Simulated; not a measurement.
# AlSF+ (doublet): one geometry, many settings

What do other methods and options give for AlSF+ (doublet) at this geometry, and how long do they take?

Method: the settings change from run to run; program: unnamed code, Gaussian basis.

23 further runs of the same task are left out: 6 for a known fault of the program, 9 that didn't finish, 8 set aside as unsound or not needed.

## (1) What is computed

The geometry is a PBE0/def2-TZVP stationary point (not a proven minimum) of the parent state, kept for this charge and spin.

3 atoms, charge 1, spin multiplicity 2.

Atoms are counted from 1 here; the program's logs count them from 0.

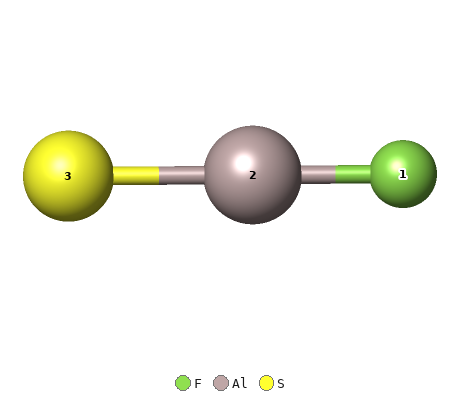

The structure; fluorine green, aluminium light grey, sulfur yellow; atoms are numbered from 1 in the order of the file.

As a file:

```xyz
3

F     0.0000    0.0000   -1.7526
Al    0.0000    0.0000   -0.1218
S     0.0000    0.0000    1.8743
```

## (2) HF/def2-mTZVP

Input file in.yaml:

```yaml
crystal:
  periodic: [false, false, false]
  atoms:
    - {symbol: F, position_ang: [0.000000, 0.000000, -1.752567]}
    - {symbol: Al, position_ang: [0.000000, 0.000000, -0.121767]}
    - {symbol: S, position_ang: [0.000000, 0.000000, 1.874333]}
basis:
  gaussian: {orbitals: def2-mTZVP}
total_charge: 1
magnetization: {spin_polarized: false, initial_magnetization: 1}
hamiltonian: {xc: hf}
output: {orbitals: {seedname: orbitals}}
```

Run with:

```console
> dft run in.yaml --threads 1 --pin off --events-out ev --progress --plain --max-ram 2393MiB
```

The program printed:

```text
Functional definition: HF
  name "HF"
  cite "Fock, Z. Phys. 61, 126 (1930) doi:10.1007/BF01340294"
  parent pbe
  exchange = exact_x
  correlation = 0
530 factors; integrals over basis functions are off by at most 1.2e-3 eV
mean field evaluation 1: about -20095.8503 eV, gradient 6.0e1 eV
mean field evaluation 2: about -20095.8529 eV, gradient 6.0e1 eV
mean field evaluation 4: about -20101.2952 eV, gradient 2.1e0 eV
mean field evaluation 8: about -20101.3240 eV, gradient 2.1e-1 eV
mean field evaluation 16: about -20098.3371 eV, gradient 4.8e1 eV
mean field -20101.32447911 eV, -738.7100494402 hartree, gradient 1.2e-5 eV, S^2 0.750000; 0 other end points of the search recorded, 0 dependent functions left out
reference -20101.32447911 eV, -738.7100494402 hartree; 19, 18 occupied and 44, 45 virtual orbitals, 530 factors
Total energy: -20101.32447911 eV, -738.7100494402 hartree
```

Wall time 0.51 s (1 thread of Arm Neoverse V1, shared host).

## (3) BCCD on UHF/def2-SVP

Input file in.yaml:

```yaml
crystal:
  periodic: [false, false, false]
  atoms:
    - {symbol: F, position_ang: [0.000000, 0.000000, -1.752567]}
    - {symbol: Al, position_ang: [0.000000, 0.000000, -0.121767]}
    - {symbol: S, position_ang: [0.000000, 0.000000, 1.874333]}
basis:
  gaussian: {orbitals: def2-SVP}
total_charge: 1
magnetization: {spin_polarized: true, initial_magnetization: 1}
correlation: {method: bccd, electrons: outside_noble_gas}
accuracy: high
```

Same command.

The program printed:

```text
Functional definition: HF
  name "HF"
  cite "Fock, Z. Phys. 61, 126 (1930) doi:10.1007/BF01340294"
  parent pbe
  exchange = exact_x
  correlation = 0
846 factors; integrals over basis functions are off by at most 3.8e-9 eV
mean field evaluation 1: about -20087.0119 eV, gradient 3.9e1 eV
mean field evaluation 2: about -20087.0778 eV, gradient 3.9e1 eV
mean field evaluation 4: about -20092.3191 eV, gradient 1.5e0 eV
mean field evaluation 8: about -20092.3799 eV, gradient 1.8e-1 eV
mean field evaluation 16: about -20092.3806 eV, gradient 2.7e-8 eV
mean field evaluation 32: about -20092.3806 eV, gradient 1.2e-2 eV
mean field evaluation 64: about -20092.3806 eV, gradient 6.9e-4 eV
mean field evaluation 96: about -20087.0775 eV, gradient 3.9e1 eV
mean field evaluation 128: about -20090.0892 eV, gradient 9.9e-2 eV
mean field evaluation 160: about -20085.2473 eV, gradient 5.2e-1 eV
mean field evaluation 192: about -20085.2906 eV, gradient 1.1e-1 eV
mean field evaluation 224: about -20085.2524 eV, gradient 4.6e-1 eV
mean field evaluation 256: about -20085.0961 eV, gradient 1.1e-1 eV
mean field evaluation 288: about -20085.1506 eV, gradient 1.4e0 eV
mean field -20092.38058057 eV, -738.3813672311 hartree, gradient 2.0e-8 eV, S^2 0.757245; 3 other end points of the search recorded, 0 dependent functions left out
determinant -20092.38058057 eV, -738.3813672311 hartree, with singles and doubles -20101.87391160 eV, -738.7302407118 hartree
determinant -20090.08941773 eV, -738.2971685497 hartree, with singles and doubles -20099.68386510 eV, -738.6497579873 hartree
11 core orbitals not correlated: weight in the atoms' cores, before any rotation towards them, 1.000 or more for the frozen orbitals, at most 0.000 for the correlated occupied ones
reference -20092.38058057 eV, -738.3813672311 hartree; 8, 7 occupied and 31, 32 virtual orbitals, 846 factors
second order -8.95810651 eV of doubles, -0.00000000 eV of singles
cycle   1  -9.46435862 eV  change    2.9e-2 eV  update   1.2e-2
cycle   2  -9.46305541 eV  change    1.3e-3 eV  update   3.6e-3
cycle   3  -9.46476261 eV  change   -1.7e-3 eV  update   1.2e-3
cycle   4  -9.46372773 eV  change    1.0e-3 eV  update   3.2e-4
cycle   5  -9.46379694 eV  change   -6.9e-5 eV  update   1.7e-4
cycle   6  -9.46391031 eV  change   -1.1e-4 eV  update   5.9e-5
cycle   7  -9.46392056 eV  change   -1.0e-5 eV  update   2.7e-5
cycle   8  -9.46391841 eV  change    2.2e-6 eV  update   1.3e-5
cycle   9  -9.46391670 eV  change    1.7e-6 eV  update   4.2e-6
cycle  10  -9.46391662 eV  change    8.1e-8 eV  update   1.8e-6
cycle  11  -9.46391581 eV  change    8.0e-7 eV  update   7.8e-7
cycle  12  -9.46391607 eV  change   -2.5e-7 eV  update   3.6e-7
cycle  13  -9.46391611 eV  change   -4.0e-8 eV  update   1.5e-7
cycle  14  -9.46391610 eV  change    2.4e-9 eV  update   5.3e-8
cycle  15  -9.46391608 eV  change    2.7e-8 eV  update   2.8e-8
cycle  16  -9.46391535 eV  change    7.2e-7 eV  update   8.2e-8
cycle  17  -9.46391538 eV  change   -2.9e-8 eV  update   2.2e-8
cycle  18  -9.46391536 eV  change    1.9e-8 eV  update   7.5e-9
cycle  19  -9.46391536 eV  change  -6.0e-10 eV  update   3.3e-9
cycle  20  -9.46391536 eV  change   1.5e-10 eV  update   1.2e-9
Total energy: -20101.84449593 eV, -738.7291597058 hartree
```

Wall time 6 s (1 thread of Arm Neoverse V1, shared host).

From the report: ⟨S²⟩ of the determinant 0.757 (pure doublet: 0.75); correlation -9.4639 eV; largest double amplitude 0.04.

## (4) BCCD on ROHF/STO-3G

Changes to in.yaml since step 3:

```diff
@@ -7,6 +7,6 @@
 basis:
-  gaussian: {orbitals: def2-SVP}
+  gaussian: {orbitals: STO-3G}
 total_charge: 1
-magnetization: {spin_polarized: true, initial_magnetization: 1}
+magnetization: {spin_polarized: false, initial_magnetization: 1}
 correlation: {method: bccd, electrons: outside_noble_gas}
-accuracy: high
+scf: {lower_state_search: off}
```

Launched as before.

The program printed:

```text
Functional definition: HF
  name "HF"
  cite "Fock, Z. Phys. 61, 126 (1930) doi:10.1007/BF01340294"
  parent pbe
  exchange = exact_x
  correlation = 0
these checks for a lower state are left out or cut short: stability, starts, cluster_reference, orbital_swaps, neighbouring_geometries, increment
259 factors; integrals over basis functions are off by at most 2.3e-5 eV
mean field evaluation 1: about -19862.9225 eV, gradient 2.9e1 eV
mean field evaluation 2: about -19862.9333 eV, gradient 2.9e1 eV
mean field evaluation 4: about -19867.0077 eV, gradient 2.1e0 eV
mean field evaluation 8: about -19867.0382 eV, gradient 3.4e-2 eV
mean field -19867.03817330 eV, -730.1001865067 hartree, gradient 2.2e-6 eV, S^2 0.750000; 0 other end points of the search recorded, 0 dependent functions left out
11 core orbitals not correlated: weight in the atoms' cores, before any rotation towards them, 1.000 or more for the frozen orbitals, at most 0.000 for the correlated occupied ones
reference -19867.03817330 eV, -730.1001865067 hartree; 8, 7 occupied and 4, 5 virtual orbitals, 259 factors
second order -1.68563354 eV of doubles, -0.00806020 eV of singles
cycle   1  -1.72120638 eV  change   -2.7e-2 eV  update   1.1e-1
cycle   2  -1.95919334 eV  change   -2.4e-1 eV  update   4.3e-2
cycle   3  -1.97036011 eV  change   -1.1e-2 eV  update   2.4e-2
cycle   4  -1.96967478 eV  change    6.9e-4 eV  update   7.2e-3
cycle   5  -1.97093171 eV  change   -1.3e-3 eV  update   4.1e-3
cycle   6  -1.97134371 eV  change   -4.1e-4 eV  update   1.8e-3
cycle   7  -1.97100540 eV  change    3.4e-4 eV  update   1.1e-3
cycle   8  -1.97076965 eV  change    2.4e-4 eV  update   3.7e-4
cycle   9  -1.97098668 eV  change   -2.2e-4 eV  update   1.7e-4
cycle  10  -1.97095574 eV  change    3.1e-5 eV  update   6.8e-5
cycle  11  -1.97091705 eV  change    3.9e-5 eV  update   3.1e-5
cycle  12  -1.97092316 eV  change   -6.1e-6 eV  update   1.3e-5
cycle  13  -1.97091172 eV  change    1.1e-5 eV  update   6.5e-6
Total energy: -19869.00908503 eV, -730.1726161766 hartree
Checks for a lower state left out: stability, starts, cluster_reference, orbital_swaps, neighbouring_geometries, increment
```

It took 0.36 s on 1 thread of Arm Neoverse V1, shared host.

From the report: correlation -1.9709 eV; largest double amplitude 0.08.

## (5) BCCD(T) on ROHF/cc-pVDZ

Input file in.yaml:

```yaml
crystal:
  periodic: [false, false, false]
  atoms:
    - {symbol: F, position_ang: [0.000000, 0.000000, -1.752567]}
    - {symbol: Al, position_ang: [0.000000, 0.000000, -0.121767]}
    - {symbol: S, position_ang: [0.000000, 0.000000, 1.874333]}
basis:
  gaussian: {orbitals: cc-pVDZ}
total_charge: 1
magnetization: {spin_polarized: false, initial_magnetization: 1}
hamiltonian: {pseudopotentials: {relativity: scalar}}
correlation: {method: bccd_t, electrons: outside_noble_gas, diis_vectors: 4}
scf: {omitted_lower_state_checks: [cluster_reference]}
output: {forces: true}
```

Launched as before.

The program printed:

```text
Functional definition: HF
  name "HF"
  cite "Fock, Z. Phys. 61, 126 (1930) doi:10.1007/BF01340294"
  parent pbe
  exchange = exact_x
  correlation = 0
these checks for a lower state are left out or cut short: cluster_reference
501 factors; integrals over basis functions are off by at most 6.7e-4 eV
mean field evaluation 1: about -20133.7557 eV, gradient 5.5e1 eV
mean field evaluation 2: about -20133.7989 eV, gradient 5.5e1 eV
mean field evaluation 4: about -20139.0279 eV, gradient 1.9e0 eV
mean field evaluation 8: about -20139.0856 eV, gradient 2.1e-1 eV
mean field evaluation 16: about -20139.0084 eV, gradient 3.3e0 eV
mean field -20139.08605044 eV, -740.0977615907 hartree, gradient 2.0e-6 eV, S^2 0.750000; 2 other end points of the search recorded, 0 dependent functions left out
11 core orbitals not correlated: weight in the atoms' cores, before any rotation towards them, 1.000 or more for the frozen orbitals, at most 0.000 for the correlated occupied ones
reference -20139.08605044 eV, -740.0977615907 hartree; 8, 7 occupied and 31, 32 virtual orbitals, 501 factors
second order -9.07792775 eV of doubles, -0.06554872 eV of singles
cycle   1  -9.33377436 eV  change   -1.9e-1 eV  update   8.7e-2
cycle   2  -9.55452989 eV  change   -2.2e-1 eV  update   3.3e-2
cycle   3  -9.62420882 eV  change   -7.0e-2 eV  update   1.8e-2
cycle   4  -9.61964103 eV  change    4.6e-3 eV  update   4.6e-3
cycle   5  -9.61588649 eV  change    3.8e-3 eV  update   1.8e-3
cycle   6  -9.61583302 eV  change    5.3e-5 eV  update   7.5e-4
cycle   7  -9.61535983 eV  change    4.7e-4 eV  update   4.0e-4
cycle   8  -9.61564567 eV  change   -2.9e-4 eV  update   1.6e-4
cycle   9  -9.61576947 eV  change   -1.2e-4 eV  update   6.9e-5
cycle  10  -9.61581806 eV  change   -4.9e-5 eV  update   2.5e-5
cycle  11  -9.61584825 eV  change   -3.0e-5 eV  update   1.2e-5
cycle  12  -9.61584416 eV  change    4.1e-6 eV  update   5.1e-6
cycle  13  -9.61584457 eV  change   -4.1e-7 eV  update   2.6e-6
cycle  14  -9.61584160 eV  change    3.0e-6 eV  update   1.3e-6
cycle  15  -9.61584126 eV  change    3.4e-7 eV  update   6.1e-7
perturbative correction -0.24644048 eV, -0.0090565208 hartree
the calculation of the forces begins
Total energy: -20148.94833218 eV, -740.4601937600 hartree
Relativity: scalar
Atom 0 at     0.000000     0.000000    -1.752567 Å, force    -0.000000     0.000000    -0.862524 eV/Å
Atom 1 at     0.000000     0.000000    -0.121767 Å, force     0.000000    -0.000000    -2.735056 eV/Å
Atom 2 at     0.000000     0.000000     1.874333 Å, force     0.000000    -0.000000     3.597580 eV/Å
Dipole moment:     0.000000     0.000000     0.269183 e Å
Checks for a lower state left out: cluster_reference
```

It took 6.5 s on 1 thread of Arm Neoverse V1, shared host.

From the report: correlation -9.8623 eV; largest double amplitude 0.04.

## (6) CCSDT(Q)/B on ROHF/STO-3G

Input file in.yaml:

```yaml
crystal:
  periodic: [false, false, false]
  atoms:
    - {symbol: F, position_ang: [0.000000, 0.000000, -1.752567]}
    - {symbol: Al, position_ang: [0.000000, 0.000000, -0.121767]}
    - {symbol: S, position_ang: [0.000000, 0.000000, 1.874333]}
basis:
  gaussian: {orbitals: STO-3G}
total_charge: 1
magnetization: {spin_polarized: false, initial_magnetization: 1}
correlation: {method: ccsdt_q_b, electrons: outside_noble_gas}
```

The command is unchanged.

The program printed:

```text
Functional definition: HF
  name "HF"
  cite "Fock, Z. Phys. 61, 126 (1930) doi:10.1007/BF01340294"
  parent pbe
  exchange = exact_x
  correlation = 0
387 factors; integrals over basis functions are off by at most 4.8e-8 eV
mean field evaluation 1: about -19862.9227 eV, gradient 2.9e1 eV
mean field evaluation 2: about -19862.9331 eV, gradient 2.9e1 eV
mean field evaluation 4: about -19867.0078 eV, gradient 2.1e0 eV
mean field evaluation 8: about -19867.0383 eV, gradient 3.5e-2 eV
mean field evaluation 16: about -19867.0143 eV, gradient 6.6e-1 eV
mean field evaluation 32: about -19867.0383 eV, gradient 1.0e-6 eV
mean field evaluation 64: about -19861.3985 eV, gradient 3.5e-1 eV
mean field evaluation 96: about -19863.6960 eV, gradient 5.9e-3 eV
mean field -19867.03826042 eV, -730.1001897084 hartree, gradient 1.0e-6 eV, S^2 0.750000; 3 other end points of the search recorded, 0 dependent functions left out
determinant -19867.03826042 eV, -730.1001897084 hartree, with singles and doubles -19869.07775453 eV, -730.1751397344 hartree
determinant -19863.69602776 eV, -729.9773649236 hartree, with singles and doubles -19865.93307465 eV, -730.0595748804 hartree
11 core orbitals not correlated: weight in the atoms' cores, before any rotation towards them, 1.000 or more for the frozen orbitals, at most 0.000 for the correlated occupied ones
reference -19867.03826042 eV, -730.1001897084 hartree; 8, 7 occupied and 4, 5 virtual orbitals, 387 factors
second order -1.68563918 eV of doubles, -0.00806019 eV of singles
cycle   1  -1.75296190 eV  change   -5.9e-2 eV  update   1.2e-1
cycle   2  -2.05288949 eV  change   -3.0e-1 eV  update   8.5e-2
cycle   3  -2.24063733 eV  change   -1.9e-1 eV  update   3.7e-2
cycle   4  -2.28085894 eV  change   -4.0e-2 eV  update   1.6e-2
cycle   5  -2.28954159 eV  change   -8.7e-3 eV  update   7.6e-3
cycle   6  -2.28981515 eV  change   -2.7e-4 eV  update   5.1e-3
cycle   7  -2.29225864 eV  change   -2.4e-3 eV  update   2.9e-3
cycle   8  -2.29316376 eV  change   -9.1e-4 eV  update   1.4e-3
cycle   9  -2.29271210 eV  change    4.5e-4 eV  update   6.9e-4
cycle  10  -2.29324585 eV  change   -5.3e-4 eV  update   3.8e-4
cycle  11  -2.29333993 eV  change   -9.4e-5 eV  update   2.2e-4
cycle  12  -2.29329067 eV  change    4.9e-5 eV  update   1.2e-4
cycle  13  -2.29321194 eV  change    7.9e-5 eV  update   6.8e-5
cycle  14  -2.29315792 eV  change    5.4e-5 eV  update   4.0e-5
cycle  15  -2.29313923 eV  change    1.9e-5 eV  update   1.9e-5
cycle  16  -2.29316221 eV  change   -2.3e-5 eV  update   1.3e-5
cycle  17  -2.29316134 eV  change    8.8e-7 eV  update   5.9e-6
cycle  18  -2.29316898 eV  change   -7.6e-6 eV  update   3.4e-6
cycle  19  -2.29316843 eV  change    5.4e-7 eV  update   1.6e-6
cycle  20  -2.29316738 eV  change    1.1e-6 eV  update   8.8e-7
cycle  21  -2.29316667 eV  change    7.0e-7 eV  update   4.5e-7
perturbative correction -0.00633943 eV, -0.0002329696 hartree
Total energy: -19869.33776652 eV, -730.1846949989 hartree
```

Wall time 4.3 s (1 thread of Arm Neoverse V1, shared host).

From the report: correlation -2.2995 eV; T1 0.027; largest double amplitude 0.09.

## (7) MRCISD+Q(relaxed)(1,2)/STO-3G

Changes to in.yaml since step 6:

```diff
@@ -10,2 +10,2 @@
 magnetization: {spin_polarized: false, initial_magnetization: 1}
-correlation: {method: ccsdt_q_b, electrons: outside_noble_gas}
+correlation: {method: fic_mrcisd_q_relaxed, electrons: valence, active_space: {window: {electrons: 1, orbitals: 2}}}
```

Launched as before.

The program printed:

```text
Functional definition: HF
  name "HF"
  cite "Fock, Z. Phys. 61, 126 (1930) doi:10.1007/BF01340294"
  parent pbe
  exchange = exact_x
  correlation = 0
259 factors; integrals over basis functions are off by at most 2.3e-5 eV
mean field evaluation 1: about -19862.9225 eV, gradient 2.9e1 eV
mean field evaluation 2: about -19862.9333 eV, gradient 2.9e1 eV
mean field evaluation 4: about -19867.0077 eV, gradient 2.1e0 eV
mean field evaluation 8: about -19867.0382 eV, gradient 3.4e-2 eV
mean field evaluation 16: about -19867.0382 eV, gradient 4.7e-3 eV
mean field evaluation 32: about -19867.0382 eV, gradient 2.2e-6 eV
mean field -19867.03817330 eV, -730.1001865067 hartree, gradient 2.2e-6 eV, S^2 0.750000; 2 other end points of the search recorded, 0 dependent functions left out
reference -19867.03817330 eV, -730.1001865067 hartree; 19, 18 occupied and 4, 5 virtual orbitals, 259 factors
state -19867.03817330 eV, -730.1001865067 hartree
contracted CI cycle   1: correlation 0.00000000 eV, 0.0000000000 hartree, residual 8.93e0 eV
contracted CI cycle   2: correlation -1.71507253 eV, -0.0630277529 hartree, residual 2.87e0 eV
contracted CI cycle   3: correlation -1.99934753 eV, -0.0734746665 hartree, residual 9.61e-1 eV
contracted CI cycle   4: correlation -2.02534775 eV, -0.0744301570 hartree, residual 3.74e-1 eV
contracted CI cycle   5: correlation -2.02987442 eV, -0.0745965092 hartree, residual 1.48e-1 eV
contracted CI cycle   6: correlation -2.03081241 eV, -0.0746309797 hartree, residual 8.34e-2 eV
contracted CI cycle   7: correlation -2.03104434 eV, -0.0746395027 hartree, residual 3.39e-2 eV
contracted CI cycle   8: correlation -2.03107763 eV, -0.0746407263 hartree, residual 1.63e-2 eV
contracted CI cycle   9: correlation -2.03108583 eV, -0.0746410276 hartree, residual 7.11e-3 eV
contracted CI cycle  10: correlation -2.03108734 eV, -0.0746410830 hartree, residual 2.95e-3 eV
contracted CI cycle  11: correlation -2.03108760 eV, -0.0746410926 hartree, residual 9.25e-4 eV
state -19867.03817330 eV, -730.1001865067 hartree; corrected -19869.21889471 eV, -730.1803265403 hartree
WARN: 1 active orbitals are nearly empty or full. The corrections depend on them more than the energy does, and are more stable in an active space without them
Total energy: -19869.21889471 eV, -730.1803265403 hartree
```

Run time: 0.75 s. Hardware: 1 thread of Arm Neoverse V1, shared host.

From the report: 1 determinant; active occupations 1.00, 0.00. The report marks this result as in doubt.

## (8) HF/cc-pVDZ

Input file in.yaml:

```yaml
crystal:
  periodic: [false, false, false]
  atoms:
    - {symbol: F, position_ang: [0.000000, 0.000000, -1.752567]}
    - {symbol: Al, position_ang: [0.000000, 0.000000, -0.121767]}
    - {symbol: S, position_ang: [0.000000, 0.000000, 1.874333]}
basis:
  gaussian: {orbitals: cc-pVDZ}
total_charge: 1
magnetization: {spin_polarized: true, initial_magnetization: 1}
hamiltonian: {xc: hf}
scf: {lower_state_search: off}
output: {orbitals: {seedname: orbitals}}
```

Launched as before.

The program printed:

```text
Functional definition: HF
  name "HF"
  cite "Fock, Z. Phys. 61, 126 (1930) doi:10.1007/BF01340294"
  parent pbe
  exchange = exact_x
  correlation = 0
these checks for a lower state are left out or cut short: stability, starts, cluster_reference, orbital_swaps, neighbouring_geometries, increment
501 factors; integrals over basis functions are off by at most 6.7e-4 eV
mean field evaluation 1: about -20094.6995 eV, gradient 3.9e1 eV
mean field evaluation 2: about -20094.7440 eV, gradient 3.9e1 eV
mean field evaluation 4: about -20100.0400 eV, gradient 1.6e0 eV
mean field evaluation 8: about -20100.1050 eV, gradient 1.9e-1 eV
mean field evaluation 16: about -20100.1058 eV, gradient 1.6e-6 eV
mean field -20100.10581139 eV, -738.6652642275 hartree, gradient 1.6e-6 eV, S^2 0.757863; 0 other end points of the search recorded, 0 dependent functions left out
reference -20100.10581139 eV, -738.6652642275 hartree; 19, 18 occupied and 31, 32 virtual orbitals, 501 factors
Total energy: -20100.10581139 eV, -738.6652642275 hartree
Checks for a lower state left out: stability, starts, cluster_reference, orbital_swaps, neighbouring_geometries, increment
```

Wall time 0.42 s (1 thread of Arm Neoverse V1, shared host).

From the report: ⟨S²⟩ of the determinant 0.758 (pure doublet: 0.75).

[end of part 1 of 2]
